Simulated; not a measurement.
# InGaP2: what the fields show

Input

```
crystal:
  lattice:
    - [2.0407984595, 1.1782555399, 6.6782800979]
    - [-2.0407984595, 1.1782555399, 6.6782800979]
    - [0.0, -2.3565110799, 6.6782800979]
  atoms:
    - { symbol: In, position: [0.499753, 0.499753, 0.499753] }
    - { symbol: Ga, position: [0.999781, 0.999781, 0.999781] }
    - { symbol: P, position: [0.370042, 0.370042, 0.370042] }
    - { symbol: P, position: [0.880425, 0.880425, 0.880425] }
hamiltonian:
  xc: lda
  pseudopotentials: { kind: paw }
kpoints:
  mp_grid: { grid: [7, 7, 7] }
scf:
  occupations: { method: fermi_dirac, width: 0.05 }
output:
  forces: true
  stress: true
  eigenvalues: true
  write_density: true
  write_potential: true
  elf: true
  volumetric_format: npy
```

Command:

```sh
dft run input.yaml --threads 2 --pin off --max-ram 5632MiB --backend cpu --events-out ev --progress --plain --runs-dir out
```

Below, planes, directions and counts refer to the conventional cell (a = 4.08 Å, b = 4.08 Å, c = 20.03 Å, α = 90.00°, β = 90.00°, γ = 120.00°).

Space group R3m; a structure from a database of computed crystals, not necessarily the ambient phase; computed pressure about −5 GPa in this cell.

Level of theory: Kohn-Sham DFT of a periodic cell, LDA, built-in PAW.

The density is the valence pseudo-density of a PAW calculation; it isn't the true density close to the nuclei.

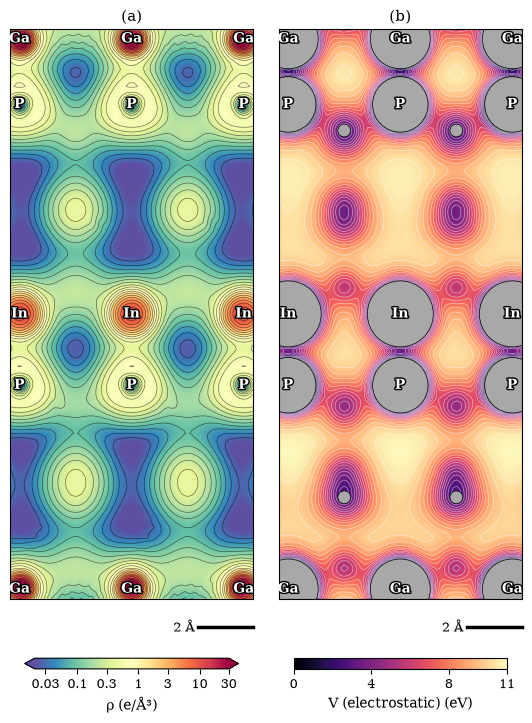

Figure 1. (a) valence charge density (pseudo); (b) electrostatic potential energy of an electron on the (100) plane of the conventional cell. Grey discs cover the atomic cores in the potential map.

Q: Describe what can be read from this map.

A: The section cuts through In, Ga and P sites.
Ga–P (2.39 Å): the density is about 0.51 e/Å³ at the midpoint.
In–P (2.60 Å): ρ is about 0.42 e/Å³ halfway.
Between the atoms the lowest density in this plane is 0.01 e/Å³.
Outside the cores the potential energy rises away from the atoms and is highest about 2.4 Å from the nearest atoms; its zero is arbitrary.

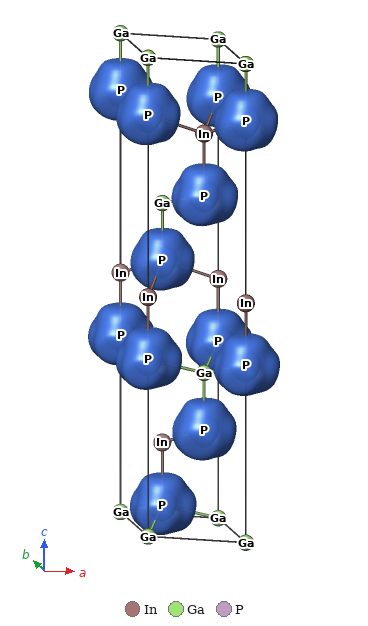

Figure 2. Isosurface of the electron localisation function at 0.65 (blue), seen slightly off an axis. Core shells and regions of very low density are left out. Sticks mark near contacts.

Q: Describe the localisation domains.

A: The ELF exceeds this value in six regions on P in which the atom's valence shell and bonds are merged, counted in one cell of 12 atoms. Regions shared between cells count once. Profiles from the grid: Ga–P (2.39 Å): the ELF peaks at about 0.90 in the valence shell of P, 0.8 Å from its nucleus, and is about 0.75 at the midpoint. In–P (2.54 Å): the ELF peaks at about 0.90 in the valence shell of P, 0.8 Å from its nucleus, and is about 0.55 at the midpoint.

Q: Does the calculation give a band gap?

A: It is gapped, with a Kohn–Sham gap of 0.26 eV on the k-point mesh, an upper bound to the gap of this method.
